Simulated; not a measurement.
# Match the bands to the compounds

MgS and MgSe in single layers of one structure, both computed with PBE. They differ in one element alone, S and Se, which stand in one column of the periodic table. Each panel has its zero at its own valence-band top.

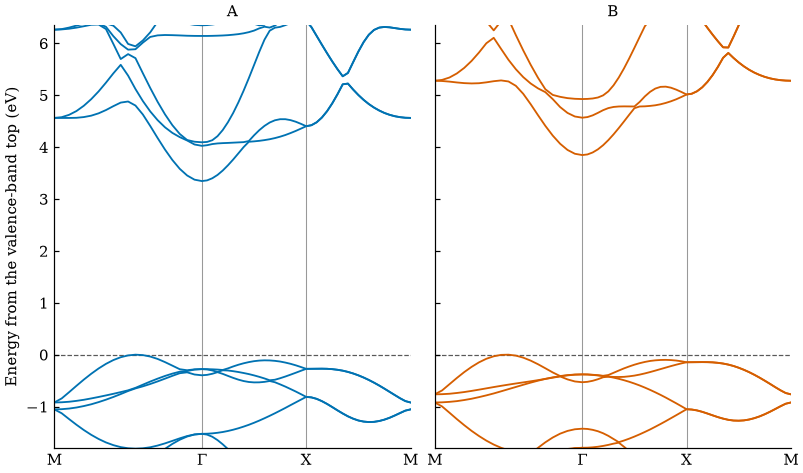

**Which panel shows which compound? The gap falls down the column in these runs.**

A is MgSe and B is MgS.

| compound | a (Å) | gap on the path (eV) | kind | valence top | conduction bottom |
| --- | --- | --- | --- | --- | --- |
| MgS | 4.43 | 3.85 | indirect | between Γ and M (about 50 % of the way from Γ) | Γ |
| MgSe | 4.52 | 3.34 | indirect | between Γ and M (about 45 % of the way from Γ) | Γ |

Both gaps are indirect on this path. Spin–orbit coupling is left out, which matters most for the heaviest of them.

Run times and hardware (SCF and bands, PBE, 4 atoms, k-mesh 6×6×1, cutoff 420 eV), all on 4 threads of Intel Xeon Platinum 8488C (Sapphire Rapids), shared host:

| formula | wall time |
| --- | --- |
| MgS | 5 s |
| MgSe | 4 s |
